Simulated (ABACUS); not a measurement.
System: Be, space group P6_3/mmc (No. 194).

Input of the run:
```
INPUT_PARAMETERS
suffix              Be
calculation         scf
basis_type          lcao
pseudo_dir          ./
orbital_dir         ./
symmetry            1
dft_functional      MGGA_X_R2SCAN+MGGA_C_R2SCAN
ecutwfc             100
pseudo_rcut         10
nspin               1
nbands              8
ks_solver           genelpa
smearing_method     fd
smearing_sigma      0.00367493
scf_thr             1e-07
scf_nmax            100
mixing_type         broyden
mixing_beta         0.7
cal_force           1
cal_stress          1
mixing_tau          1
out_mul             1
```

Run as:
```bash
OMP_NUM_THREADS=1 mpirun -np 4 abacus > log
```

Computed with ABACUS 3.10.1: DFT in plane waves or numerical atomic orbitals with pseudopotentials, no spin polarisation; energies at scaled volumes of the given cell, shape and fractions fixed, counted from the fit's minimum, third-order Birch-Murnaghan fit. Level: r2SCAN.

- k mesh: 10×10×6
- occupations: Fermi–Dirac
- smearing width: 0.05 eV
- potentials: SG15 ONCV 1.2 PBE
- wave cutoff: 1361 eV
- density cutoff: 5442 eV
- program settings: basis DZP

What does the calculation give for the energy and pressure against volume? The volume takes the values 7.6192, 7.9434, 8.2676, 8.5918 Å³/atom.

A third-order Birch–Murnaghan fit gives V0 = 7.89 Å³/atom, B0 = 139 GPa and B′ = 4.2. The energy is 4.39 meV/atom at volume 7.6192 Å³/atom and 23.13 meV/atom at 8.5918 Å³/atom; the lowest computed point is at volume 7.9434 Å³/atom (0.14 meV/atom), and no other minimum shows. The pressure falls from 5.24 GPa at volume 7.6192 Å³/atom to −10.07 GPa at 8.5918 Å³/atom, and changes sign near 7.90 Å³/atom.

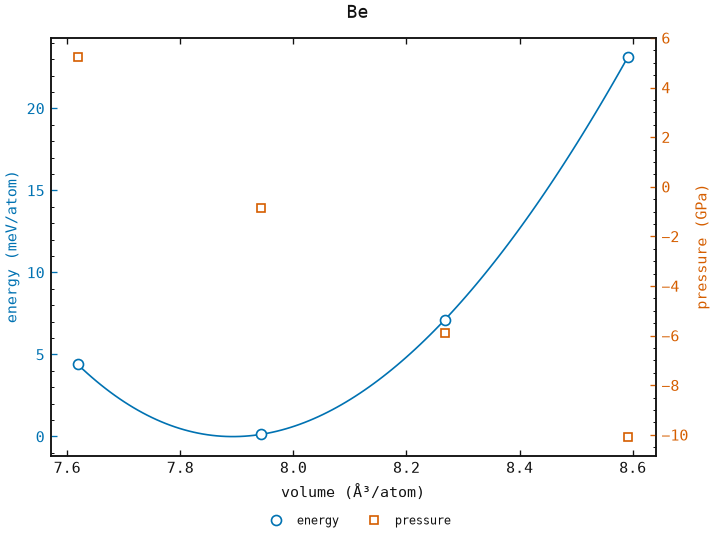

Keep in mind: home made orbitals; shape and atomic fractions are frozen while scaling, which makes layered, chain and framework solids too stiff.

Time and hardware: 5 timed runs behind this (r2SCAN equation of state; inputs of 2 atoms) needed 4.4 to 18 s of wall time each (median 4.6 s), on 4 MPI ranks of AMD EPYC 9R14 (Zen 4). The hosts were shared, so the times are rough.
